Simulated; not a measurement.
**HfO2 (Fm-3m): seeking the equilibrium cell**

Where does the pressure of HfO2 (Fm-3m) vanish?

Computed with an electronic-structure code (DFT r²SCAN, scalar-relativistic, plane waves, PAW, unless a step's input says otherwise).

## 1. The starting structure

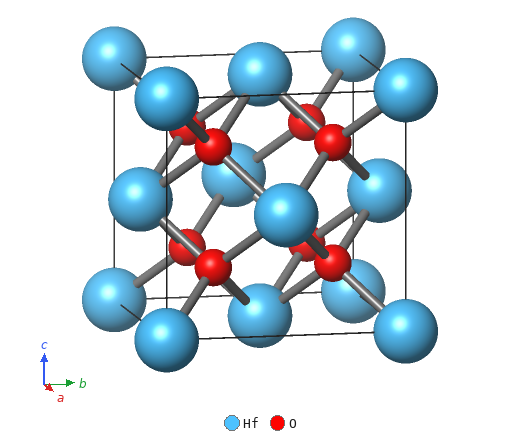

The starting structure, seen slightly off an axis (hafnium blue, oxygen red). Atoms on the faces are drawn again on the opposite ones. The cell drawn here is the conventional one.

As a file:

```xyz
3
Lattice="0.0000 2.5575 2.5575 2.5575 0.0000 2.5575 2.5575 2.5575 0.0000" Properties=species:S:1:pos:R:3 pbc="T T T"
Hf    0.0000    0.0000    0.0000
O     1.2788    1.2788    1.2788
O     3.8363    3.8363    3.8363
```

## 2. First run, at the start cell

input.yaml

```yaml
crystal:
  lattice:
    - [0.0, 2.5575, 2.5575]
    - [2.5575, 0.0, 2.5575]
    - [2.5575, 2.5575, 0.0]
  atoms:
    - { symbol: Hf, position: [0.0, 0.0, 0.0] }
    - { symbol: O, position: [0.25, 0.25, 0.25] }
    - { symbol: O, position: [0.75, 0.75, 0.75] }
basis:
  ecutwfc: 420
  ecutrho_ratio: 4
kpoints:
  mp_grid: { grid: [6, 6, 6] }
hamiltonian:
  xc: pbe
scf:
  occupations: { method: gaussian, width: 0.05 }
output:
  forces: true
  stress: true
  eigenvalues: true
```

Started as:

```
> dft run input.yaml --threads 1 --pin off --max-ram 2560MiB --backend cpu --events-out ev --progress --plain --runs-dir out
```

Log, cut to the lines that bear on the results:

```text
Warning: RAYON_NUM_THREADS=1 ignored (pool sized by the plan → 1); use --threads N
[...]
Pseudopotentials: kind: paw
Pseudopotential: Hf, paw, valence charge 26, recommended cutoff 420 eV (normal), Hf.paw
Pseudopotential: O, paw, valence charge 6, recommended cutoff 420 eV (normal), O.paw
Functional definition: PBE
[...]
Crystal: 3 atoms, lattice volume = 33.456 Å³
Basis set: ecut = 420 eV, 645 PW (Γ), exchange–correlation on 50×50×50 points (8 copies of the dense FFT grid, shifted against one another)
Bands: 23, of which v1, the nominal top of the filled ones, is band 19 counted from 1 (18 counted from 0)
Symmetry: 48 space group operations
Space group: Fm-3m (ITA 225), of the structure as read, at distance tolerance 3.2e-5 Å
k-points: 16 of 216
[...]
SCF iter   1: F=—  HF=-16861.406417 eV  |F-HF|=—  |Δ(HF+E_count)|=         —  Δρ=2.41e-3  dr2=1.41e-3  ethr=1.77e-3  ⟨swp⟩=4.4  Hψ=1339  notcnv=0
[...]
SCF iter   6: F=-16861.407521 eV  HF=-16861.407521 eV  |F-HF|=4.78e-8  |Δ(HF+E_count)|=   1.04e-7  Δρ=1.54e-5  dr2=3.94e-8  ethr=2.63e-10  ⟨swp⟩=3.8  Hψ=1655  notcnv=0
[...]
SCF converged after 6 iterations
Free energy (F): -16861.407521 eV
[...]
E sigma→0 (E₀):  -16861.407521 eV
Fermi energy:    17.385061 eV
[...]
--- Forces (eV/Å), atoms counted from 1 ---
  atom   1  Hf    -0.00000000     0.00000000    -0.00000000
  atom   2  O      0.00000000     0.00000000     0.00000000
  atom   3  O     -0.00000000     0.00000000     0.00000000
[...]
--- Stress (GPa, compression-positive) ---
       -2.461428       0.000000      -0.000000
        0.000000      -2.461428      -0.000000
       -0.000000       0.000000      -2.461428
  P = ⅓ Tr σ = -2.4614 GPa (-24.614 kbar)
--- Band table (eV; the first three rows and the last of 16) ---
  k-point 0: bands = ["-45.6329", "-14.1575", "-14.1575", "-14.1575", "-3.0841", "-0.3481", "4.4656", "4.4656", "4.4656", "4.5269", "4.5269", "4.5269", "4.7218", "10.2960", "10.2960", "10.2960", "14.9189", "14.9189", "14.9189", "19.3478", "19.3478", "21.1023", "25.6340"]
[...]
```

It took 1 s on 1 thread of Arm Neoverse V1, shared host; peak memory 0.28 GiB.

Result: volume 11.152 Å³/atom, pressure -2.46 GPa, mesh gap 3.72 eV.

## 3. A new volume, run 2

input.yaml: that of step 2 with these lines changed.

```diff
@@ -2,5 +2,5 @@
   lattice:
-    - [0.0, 2.5575, 2.5575]
-    - [2.5575, 0.0, 2.5575]
-    - [2.5575, 2.5575, 0.0]
+    - [0.0, 2.5434336621, 2.5434336621]
+    - [2.5434336621, 0.0, 2.5434336621]
+    - [2.5434336621, 2.5434336621, 0.0]
   atoms:
```

Started as:

```
> dft run input.yaml --threads 1 --pin off --max-ram 2560MiB --backend cpu --events-out ev --progress --plain --runs-dir out
```

Log, cut to the lines that bear on the results:

```text
Warning: RAYON_NUM_THREADS=1 ignored (pool sized by the plan → 1); use --threads N
[...]
Pseudopotentials: kind: paw
Pseudopotential: Hf, paw, valence charge 26, recommended cutoff 420 eV (normal), Hf.paw
Pseudopotential: O, paw, valence charge 6, recommended cutoff 420 eV (normal), O.paw
Functional definition: PBE
[...]
Crystal: 3 atoms, lattice volume = 32.907 Å³
Basis set: ecut = 420 eV, 645 PW (Γ), exchange–correlation on 50×50×50 points (8 copies of the dense FFT grid, shifted against one another)
Bands: 23, of which v1, the nominal top of the filled ones, is band 19 counted from 1 (18 counted from 0)
Symmetry: 48 space group operations
Space group: Fm-3m (ITA 225), of the structure as read, at distance tolerance 3.2e-5 Å
k-points: 16 of 216
[...]
SCF iter   1: F=—  HF=-16861.407922 eV  |F-HF|=—  |Δ(HF+E_count)|=         —  Δρ=2.43e-3  dr2=1.38e-3  ethr=1.77e-3  ⟨swp⟩=4.6  Hψ=1347  notcnv=0
[...]
SCF iter   7: F=-16861.409080 eV  HF=-16861.409080 eV  |F-HF|=1.37e-8  |Δ(HF+E_count)|=   1.26e-8  Δρ=9.09e-6  dr2=2.20e-8  ethr=2.63e-10  ⟨swp⟩=5.0  Hψ=1550  notcnv=0
[...]
SCF converged after 7 iterations
Free energy (F): -16861.409080 eV
[...]
E sigma→0 (E₀):  -16861.409080 eV
Fermi energy:    17.737504 eV
[...]
--- Forces (eV/Å), atoms counted from 1 ---
  atom   1  Hf    -0.00000000     0.00000000     0.00000000
  atom   2  O     -0.00000000     0.00000000     0.00000000
  atom   3  O      0.00000000     0.00000000     0.00000000
[...]
--- Stress (GPa, compression-positive) ---
        1.573141       0.000000      -0.000000
       -0.000000       1.573141      -0.000000
       -0.000000      -0.000000       1.573141
  P = ⅓ Tr σ = 1.5731 GPa (15.731 kbar)
--- Band table (eV; the first three rows and the last of 16) ---
  k-point 0: bands = ["-45.2232", "-13.7563", "-13.7563", "-13.7563", "-2.8561", "-0.0464", "4.8829", "4.8829", "4.8829", "4.9476", "4.9476", "4.9476", "5.1503", "10.5249", "10.5249", "10.5249", "15.2427", "15.2427", "15.2427", "19.7170", "19.7170", "21.5626", "26.1670"]
[...]
```

Run time: 1.1 s. Hardware: 1 thread of Arm Neoverse V1, shared host; peak memory 0.28 GiB.

Read off: volume 10.969 Å³/atom, pressure 1.57 GPa, mesh gap 3.76 eV.

## 4. A new volume, run 3

input.yaml: that of step 3 with these lines changed.

```diff
@@ -2,5 +2,5 @@
   lattice:
-    - [0.0, 2.5434336621, 2.5434336621]
-    - [2.5434336621, 0.0, 2.5434336621]
-    - [2.5434336621, 2.5434336621, 0.0]
+    - [0.0, 2.5487853346, 2.5487853346]
+    - [2.5487853346, 0.0, 2.5487853346]
+    - [2.5487853346, 2.5487853346, 0.0]
   atoms:
```

Started as:

```
> dft run input.yaml --threads 1 --pin off --max-ram 2560MiB --backend cpu --events-out ev --progress --plain --runs-dir out
```

Log, cut to the lines that bear on the results:

```text
Warning: RAYON_NUM_THREADS=1 ignored (pool sized by the plan → 1); use --threads N
[...]
Pseudopotentials: kind: paw
Pseudopotential: Hf, paw, valence charge 26, recommended cutoff 420 eV (normal), Hf.paw
Pseudopotential: O, paw, valence charge 6, recommended cutoff 420 eV (normal), O.paw
Functional definition: PBE
[...]
Crystal: 3 atoms, lattice volume = 33.115 Å³
Basis set: ecut = 420 eV, 645 PW (Γ), exchange–correlation on 50×50×50 points (8 copies of the dense FFT grid, shifted against one another)
Bands: 23, of which v1, the nominal top of the filled ones, is band 19 counted from 1 (18 counted from 0)
Symmetry: 48 space group operations
Space group: Fm-3m (ITA 225), of the structure as read, at distance tolerance 3.2e-5 Å
k-points: 16 of 216
[...]
SCF iter   1: F=—  HF=-16861.409169 eV  |F-HF|=—  |Δ(HF+E_count)|=         —  Δρ=2.42e-3  dr2=1.39e-3  ethr=1.77e-3  ⟨swp⟩=4.5  Hψ=1337  notcnv=0
[...]
SCF iter   7: F=-16861.410321 eV  HF=-16861.410321 eV  |F-HF|=9.61e-9  |Δ(HF+E_count)|=   2.35e-9  Δρ=7.70e-6  dr2=1.55e-8  ethr=2.63e-10  ⟨swp⟩=4.6  Hψ=1451  notcnv=0
[...]
SCF converged after 7 iterations
Free energy (F): -16861.410321 eV
[...]
E sigma→0 (E₀):  -16861.410321 eV
Fermi energy:    17.602634 eV
[...]
--- Forces (eV/Å), atoms counted from 1 ---
  atom   1  Hf    -0.00000000     0.00000000     0.00000000
  atom   2  O      0.00000000    -0.00000000     0.00000000
  atom   3  O      0.00000000     0.00000000     0.00000000
[...]
--- Stress (GPa, compression-positive) ---
        0.000899       0.000000      -0.000000
       -0.000000       0.000899      -0.000000
       -0.000000      -0.000000       0.000899
  P = ⅓ Tr σ = 0.0009 GPa (0.009 kbar)
--- Band table (eV; the first three rows and the last of 16) ---
  k-point 0: bands = ["-45.3799", "-13.9097", "-13.9097", "-13.9097", "-2.9434", "-0.1619", "4.7233", "4.7233", "4.7233", "4.7867", "4.7867", "4.7867", "4.9864", "10.4373", "10.4373", "10.4373", "15.1188", "15.1188", "15.1188", "19.5758", "19.5758", "21.3866", "25.9629"]
[...]
```

Wall time 1.1 s (1 thread of Arm Neoverse V1, shared host); peak memory 0.28 GiB.

In short: volume 11.038 Å³/atom, pressure 0.00 GPa, mesh gap 3.75 eV.

## 5. Another level, run 4

input.yaml: that of step 4 with these lines changed.

```diff
@@ -10,8 +10,8 @@
 basis:
-  ecutwfc: 420
+  ecutwfc: 500
   ecutrho_ratio: 4
 kpoints:
-  mp_grid: { grid: [6, 6, 6] }
+  mp_grid: { grid: [8, 8, 8] }
 hamiltonian:
-  xc: pbe
+  xc: r2scan
 scf:
```

Started as:

```
> dft run input.yaml --threads 1 --pin off --max-ram 2560MiB --backend cpu --events-out ev --progress --plain --runs-dir out
```

Log, cut to the lines that bear on the results:

```text
Warning: RAYON_NUM_THREADS=1 ignored (pool sized by the plan → 1); use --threads N
[...]
Pseudopotentials: kind: paw
Pseudopotential: Hf, paw, valence charge 26, recommended cutoff 500 eV (meta_gga), Hf.paw
Pseudopotential: O, paw, valence charge 6, recommended cutoff 500 eV (meta_gga), O.paw
Functional definition: r2SCAN
[...]
Crystal: 3 atoms, lattice volume = 33.115 Å³
Basis set: ecut = 500 eV, 869 PW (Γ), exchange–correlation on 108×108×108 points (64 copies of the dense FFT grid, shifted against one another)
Bands: 23, of which v1, the nominal top of the filled ones, is band 19 counted from 1 (18 counted from 0)
Symmetry: 48 space group operations
Space group: Fm-3m (ITA 225), of the structure as read, at distance tolerance 3.2e-5 Å
k-points: 29 of 512
[...]
SCF iter   1: F=—  HF=-16876.118128 eV  |F-HF|=—  |Δ(HF+E_count)|=         —  Δρ=1.18e-2  dr2=4.28e-2  dr2_τ=2.21e-1  ethr=1.77e-3  ⟨swp⟩=4.8  Hψ=2462  notcnv=0
[...]
SCF iter   7: F=-16876.176217 eV  HF=-16876.176217 eV  |F-HF|=2.70e-8  |Δ(HF+E_count)|=   1.47e-7  Δρ=1.69e-5  dr2=6.54e-8  dr2_τ=4.93e-9  ethr=2.63e-10  ⟨swp⟩=3.3  Hψ=2729  notcnv=0
[...]
SCF converged after 7 iterations
Free energy (F): -16876.176217 eV
[...]
E sigma→0 (E₀):  -16876.176217 eV
Fermi energy:    17.486211 eV
[...]
--- Forces (eV/Å), atoms counted from 1 ---
  atom   1  Hf    -0.00000000    -0.00000000    -0.00000000
  atom   2  O      0.00000000     0.00000000    -0.00000000
  atom   3  O      0.00000000    -0.00000000     0.00000000
[...]
--- Stress (GPa, compression-positive) ---
       -5.965127      -0.000000      -0.000000
        0.000000      -5.965127       0.000000
       -0.000000       0.000000      -5.965127
  P = ⅓ Tr σ = -5.9651 GPa (-59.651 kbar)
--- Band table (eV; the first three rows and the last of 29) ---
  k-point 0: bands = ["-47.3628", "-15.1961", "-15.1961", "-15.1961", "-4.3037", "-1.5452", "4.2592", "4.2592", "4.2592", "4.3244", "4.3244", "4.3244", "4.5022", "9.9876", "9.9876", "9.9876", "14.7301", "14.7301", "14.7301", "19.7293", "19.7293", "21.6527", "26.1854"]
[...]
```

It took 4.1 s on 1 thread of Arm Neoverse V1, shared host; peak memory 0.39 GiB.

Read off: volume 11.038 Å³/atom, pressure -5.97 GPa, gap on the mesh 4.24 eV.

## 6. Volume adjusted, run 5

input.yaml: that of step 5 with these lines changed.

```diff
@@ -2,5 +2,5 @@
   lattice:
-    - [0.0, 2.5487853346, 2.5487853346]
-    - [2.5487853346, 0.0, 2.5487853346]
-    - [2.5487853346, 2.5487853346, 0.0]
+    - [0.0, 2.5145410194, 2.5145410194]
+    - [2.5145410194, 0.0, 2.5145410194]
+    - [2.5145410194, 2.5145410194, 0.0]
   atoms:
```

Started as:

```
> dft run input.yaml --threads 1 --pin off --max-ram 2560MiB --backend cpu --events-out ev --progress --plain --runs-dir out
```

Log, cut to the lines that bear on the results:

```text
Warning: RAYON_NUM_THREADS=1 ignored (pool sized by the plan → 1); use --threads N
[...]
Pseudopotentials: kind: paw
Pseudopotential: Hf, paw, valence charge 26, recommended cutoff 500 eV (meta_gga), Hf.paw
Pseudopotential: O, paw, valence charge 6, recommended cutoff 500 eV (meta_gga), O.paw
Functional definition: r2SCAN
[...]
Crystal: 3 atoms, lattice volume = 31.798 Å³
Basis set: ecut = 500 eV, 869 PW (Γ), exchange–correlation on 108×108×108 points (64 copies of the dense FFT grid, shifted against one another)
Bands: 23, of which v1, the nominal top of the filled ones, is band 19 counted from 1 (18 counted from 0)
Symmetry: 48 space group operations
Space group: Fm-3m (ITA 225), of the structure as read, at distance tolerance 3.2e-5 Å
k-points: 29 of 512
[...]
SCF iter   1: F=—  HF=-16876.117359 eV  |F-HF|=—  |Δ(HF+E_count)|=         —  Δρ=1.18e-2  dr2=3.97e-2  dr2_τ=2.32e-1  ethr=1.77e-3  ⟨swp⟩=5.0  Hψ=2495  notcnv=0
[...]
SCF iter   7: F=-16876.182110 eV  HF=-16876.182110 eV  |F-HF|=8.39e-9  |Δ(HF+E_count)|=   1.87e-7  Δρ=1.11e-5  dr2=2.45e-8  dr2_τ=3.06e-9  ethr=2.63e-10  ⟨swp⟩=3.4  Hψ=2843  notcnv=0
[...]
SCF converged after 7 iterations
Free energy (F): -16876.182110 eV
[...]
E sigma→0 (E₀):  -16876.182110 eV
Fermi energy:    18.369728 eV
[...]
--- Forces (eV/Å), atoms counted from 1 ---
  atom   1  Hf    -0.00000000     0.00000000    -0.00000000
  atom   2  O      0.00000000     0.00000000     0.00000000
  atom   3  O     -0.00000000    -0.00000000     0.00000000
[...]
--- Stress (GPa, compression-positive) ---
        4.909125      -0.000000      -0.000000
        0.000000       4.909125       0.000000
        0.000000      -0.000000       4.909125
  P = ⅓ Tr σ = 4.9091 GPa (49.091 kbar)
--- Band table (eV; the first three rows and the last of 29) ---
  k-point 0: bands = ["-46.3339", "-14.1878", "-14.1878", "-14.1878", "-3.7372", "-0.7977", "5.3053", "5.3053", "5.3053", "5.3803", "5.3803", "5.3803", "5.5772", "10.5517", "10.5517", "10.5517", "15.5376", "15.5376", "15.5376", "20.6569", "20.6569", "22.8026", "27.5335"]
[...]
```

Run time: 4 s. Hardware: 1 thread of Arm Neoverse V1, shared host; peak memory 0.38 GiB.

Result: volume 10.599 Å³/atom, pressure 4.91 GPa, gap on the mesh 4.35 eV.

## 7. Next volume, run 6

input.yaml: that of step 6 with these lines changed.

```diff
@@ -2,5 +2,5 @@
   lattice:
-    - [0.0, 2.5145410194, 2.5145410194]
-    - [2.5145410194, 0.0, 2.5145410194]
-    - [2.5145410194, 2.5145410194, 0.0]
+    - [0.0, 2.5291750342, 2.5291750342]
+    - [2.5291750342, 0.0, 2.5291750342]
+    - [2.5291750342, 2.5291750342, 0.0]
   atoms:
```

Started as:

```
> dft run input.yaml --threads 1 --pin off --max-ram 2560MiB --backend cpu --events-out ev --progress --plain --runs-dir out
```

Log, cut to the lines that bear on the results:

```text
Warning: RAYON_NUM_THREADS=1 ignored (pool sized by the plan → 1); use --threads N
[...]
Pseudopotentials: kind: paw
Pseudopotential: Hf, paw, valence charge 26, recommended cutoff 500 eV (meta_gga), Hf.paw
Pseudopotential: O, paw, valence charge 6, recommended cutoff 500 eV (meta_gga), O.paw
Functional definition: r2SCAN
[...]
Crystal: 3 atoms, lattice volume = 32.357 Å³
Basis set: ecut = 500 eV, 869 PW (Γ), exchange–correlation on 108×108×108 points (64 copies of the dense FFT grid, shifted against one another)
Bands: 23, of which v1, the nominal top of the filled ones, is band 19 counted from 1 (18 counted from 0)
Symmetry: 48 space group operations
Space group: Fm-3m (ITA 225), of the structure as read, at distance tolerance 3.2e-5 Å
k-points: 29 of 512
[...]
SCF iter   1: F=—  HF=-16876.128701 eV  |F-HF|=—  |Δ(HF+E_count)|=         —  Δρ=1.18e-2  dr2=4.10e-2  dr2_τ=2.27e-1  ethr=1.77e-3  ⟨swp⟩=4.8  Hψ=2473  notcnv=0
[...]
SCF iter   7: F=-16876.190557 eV  HF=-16876.190557 eV  |F-HF|=1.38e-8  |Δ(HF+E_count)|=   1.70e-7  Δρ=1.32e-5  dr2=3.71e-8  dr2_τ=3.49e-9  ethr=2.63e-10  ⟨swp⟩=3.3  Hψ=2821  notcnv=0
[...]
SCF converged after 7 iterations
Free energy (F): -16876.190557 eV
[...]
E sigma→0 (E₀):  -16876.190557 eV
Fermi energy:    17.986912 eV
[...]
--- Forces (eV/Å), atoms counted from 1 ---
  atom   1  Hf    -0.00000000     0.00000000    -0.00000000
  atom   2  O      0.00000000     0.00000000     0.00000000
  atom   3  O      0.00000000     0.00000000     0.00000000
[...]
--- Stress (GPa, compression-positive) ---
        0.018159       0.000000      -0.000000
       -0.000000       0.018159       0.000000
        0.000000      -0.000000       0.018159
  P = ⅓ Tr σ = 0.0182 GPa (0.182 kbar)
--- Band table (eV; the first three rows and the last of 29) ---
  k-point 0: bands = ["-46.7785", "-14.6234", "-14.6234", "-14.6234", "-3.9831", "-1.1218", "4.8531", "4.8531", "4.8531", "4.9237", "4.9237", "4.9237", "5.1121", "10.3073", "10.3073", "10.3073", "15.1873", "15.1873", "15.1873", "20.2559", "20.2559", "22.3053", "26.9492"]
[...]
```

It took 4 s on 1 thread of Arm Neoverse V1, shared host; peak memory 0.39 GiB.

Read off: volume 10.786 Å³/atom, pressure 0.02 GPa, mesh gap 4.30 eV.

## 8. The runs together

| run | functional | volume (Å³/atom) | pressure (GPa) | energy from the first of its functional (meV/atom) | k mesh |
| --- | --- | --- | --- | --- | --- |
| 1 | PBE | 11.152 | -2.46 | 0.0 | 6×6×6 |
| 2 | PBE | 10.969 | 1.57 | -0.5 | 6×6×6 |
| 3 | PBE | 11.038 | 0.00 | -0.9 | 6×6×6 |
| 4 | r2SCAN | 11.038 | -5.97 | 0.0 | 8×8×8 |
| 5 | r2SCAN | 10.599 | 4.91 | -2.0 | 8×8×8 |
| 6 | r2SCAN | 10.786 | 0.02 | -4.8 | 8×8×8 |

The functional changes along the chain: a cheaper one finds the volume first.

## 9. Results

```
         quantity                                                                      value
           volume                                                             10.786 Å³/atom
         pressure                                                                   0.02 GPa
conventional cell  a = 5.058 Å, b = 5.058 Å, c = 5.058 Å, α = 90.00°, β = 90.00°, γ = 90.00°
  gap on the mesh                                                                    4.30 eV
```

What this shows: The volume went from 11.15 to 10.79 Å³/atom (-3.3 %), where 0.02 GPa is left. Spin–orbit coupling is left out, though the cell holds Hf; in elements this heavy it can shift levels and gaps by tenths of an eV.

The gaps are Kohn-Sham values of a semilocal functional, not quasiparticle or optical gaps. Such gaps usually fall short of the measured ones.
